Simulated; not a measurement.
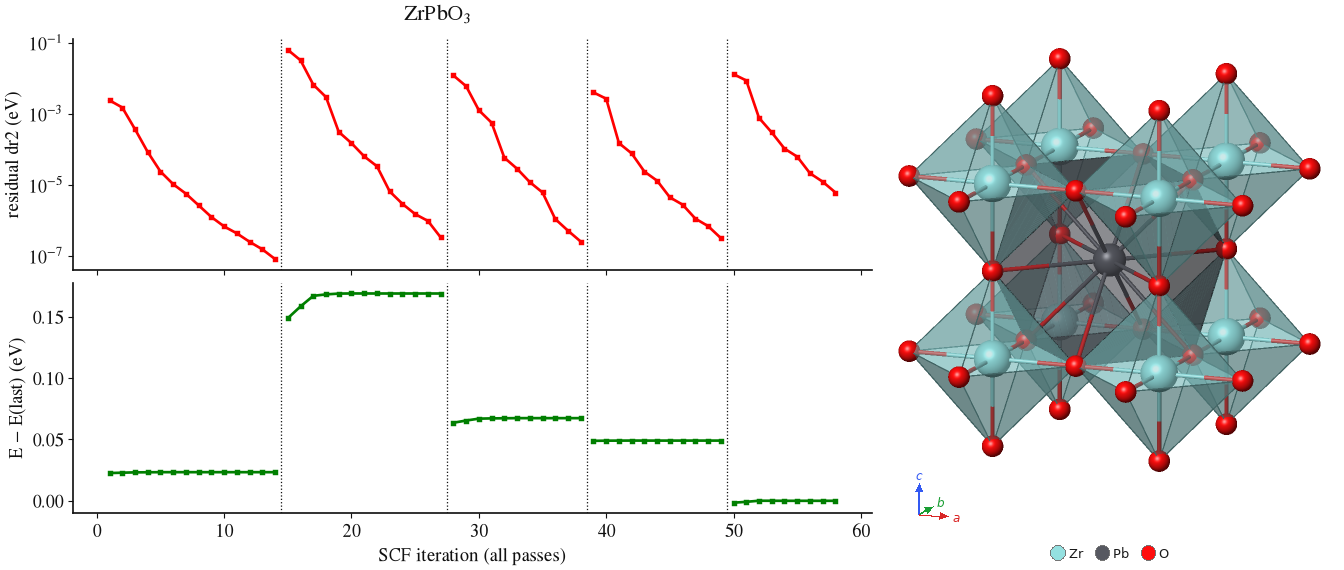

Beside the plot: the structure in its conventional cell.

The plot shows the SCF iterations of a calculation: density residual dr2, Harris–Foulkes energy less its last value. Each stretch between dotted lines is the SCF of one geometry step of a relaxation. The starting density is a sum of atomic densities corrected by a trained network.

ZrPbO$_{3}$ (5 atoms in the cell), run with an electronic-structure code.

```
crystal:
  lattice:
    - [4.1864090762, 0.0, 0.0]
    - [0.0, 4.1864090762, 0.0]
    - [0.0, 0.0, 4.1864090762]
  atoms:
    - { symbol: Zr, position: [0.0, 0.0, 0.0] }
    - { symbol: Pb, position: [0.5, 0.5, 0.5] }
    - { symbol: O, position: [0.5, 0.0, 0.0] }
    - { symbol: O, position: [0.0, 0.0, 0.5] }
    - { symbol: O, position: [0.0, 0.5, 0.0] }
  symmetry: { detect: false }
basis:
  ecutwfc: 420
kpoints:
  mp_grid: { grid: [6, 6, 6] }
hamiltonian:
  xc: pbe
scf:
  occupations: { method: fixed }
  mixing: { algorithm: anderson, beta: 0.2, ndim: 2 }
output:
  forces: true
  eigenvalues: true
  stress: true
relax:
  adjacent_minimum: "off"
  f_tol: 0.001
  max_steps: 60
  cell: { stress_tol: 0.02, p_target: 7.0 }
```

Launched with:
```bash
dft run input.yaml --threads 1 --pin off --max-ram 3072MiB --backend cpu --events-out ev --progress --plain --runs-dir out
```

Q: How did this run end?

A: It did not finish: the time limit cut it off after 58 iterations in all. There are 5 passes, of 14, 13, 11, 11 and 9 iterations. In pass 5, the residual is still falling at the last step (down to 6 × 10⁻⁶).

The run behind this (5 atoms in its input) was stopped at its time limit after 45 s of wall time on one thread of AMD EPYC 9R45 (Zen 5), with a peak memory of 0.51 GiB. The host was shared with other jobs. The program was a development build.
